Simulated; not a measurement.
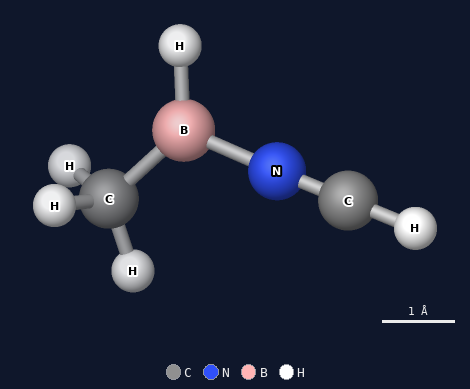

**Figure 1.** The input geometry (ball-and-stick view, seen at a tilt). Bond lengths as drawn: B–C 1.52 Å, B–H 1.19 Å, B–N 1.51 Å, C–H 1.08 to 1.11 Å and C–N 1.14 Å.

## C$_{2}$H$_{5}$BN (charge +1): single-point calculation

System: C$_{2}$H$_{5}$BN, charge +1.
Method: RKS r2SCAN-D4/def2-TZVPP.

The geometry comes from this level: PBE0-D4/def2-TZVP.

**Input**
```yaml
crystal:
  periodic: [false, false, false]
  atoms:
    - {symbol: C, position_ang: [-1.555813, 0.108438, 2.058132]}
    - {symbol: N, position_ang: [-0.781479, 0.282870, 1.243388]}
    - {symbol: B, position_ang: [0.265516, 0.530591, 0.180877]}
    - {symbol: C, position_ang: [0.292909, -0.370955, -1.040743]}
    - {symbol: H, position_ang: [-2.290855, -0.056680, 2.831343]}
    - {symbol: H, position_ang: [0.936183, 1.473330, 0.440002]}
    - {symbol: H, position_ang: [-0.177039, 0.228088, -1.843472]}
    - {symbol: H, position_ang: [1.316931, -0.528832, -1.390446]}
    - {symbol: H, position_ang: [-0.247958, -1.313632, -0.971993]}
basis:
  gaussian: {orbitals: def2-TZVPP}
total_charge: 1
hamiltonian: {xc: r2scan, dispersion: d4}
```

Run as:
```bash
dft run in.yaml --threads 2 --pin off --events-out ev --progress --plain --max-ram 4352MiB
```

**What the program printed**
```
Functional definition: r2SCAN
  name "r2SCAN"
  cite "Furness, Kaplan, Ning, Perdew & Sun, J. Phys. Chem. Lett. 11, 8208 (2020) doi:10.1021/acs.jpclett.0c02405"
  cite "Furness, Kaplan, Ning, Perdew & Sun, J. Phys. Chem. Lett. 11, 9248 (2020) doi:10.1021/acs.jpclett.0c03077"
  parent r2scan
  parameter k0 = 0.174
  parameter k1 = 0.065
  parameter a1 = 4.9479
  exchange = r2scan_x(k0 = k0, k1 = k1, a1 = a1)
  correlation = r2scan_c
979 factors; their error is unknown
mean field evaluation 1: about -4295.4974 eV, gradient 9.1e1 eV
mean field evaluation 2: about -4261.6179 eV, gradient 1.4e2 eV
mean field evaluation 4: about -4312.2741 eV, gradient 1.1e1 eV
mean field evaluation 8: about -4312.5392 eV, gradient 2.5e-1 eV
mean field evaluation 16: about -4312.5175 eV, gradient 1.4e-4 eV
mean field -4312.51751860 eV, -158.4820956793 hartree, gradient 1.1e-5 eV, S^2 0.000000; 0 other end points of the search recorded, 0 dependent functions left out
reference -4312.51753047 eV, -158.4820961155 hartree; 14, 14 occupied and 180, 180 virtual orbitals, 979 factors
Total energy: -4312.54367214 eV, -158.4830568040 hartree
```

**Results in brief**

| quantity | value |
| --- | --- |
| outcome | converged |
| total energy | −4312.5437 eV |
| mean-field energy | −4312.5175 eV |
| dispersion energy | −0.0261 eV |
| SCF solution under orbital rotations | stable |
| hardware | 2 threads of Intel Xeon @ 2.50GHz, 11 GiB of memory available, shared host |
| wall time | 5.5 s (CPU time 9.5 s) |
| peak memory | 0.22 GiB |
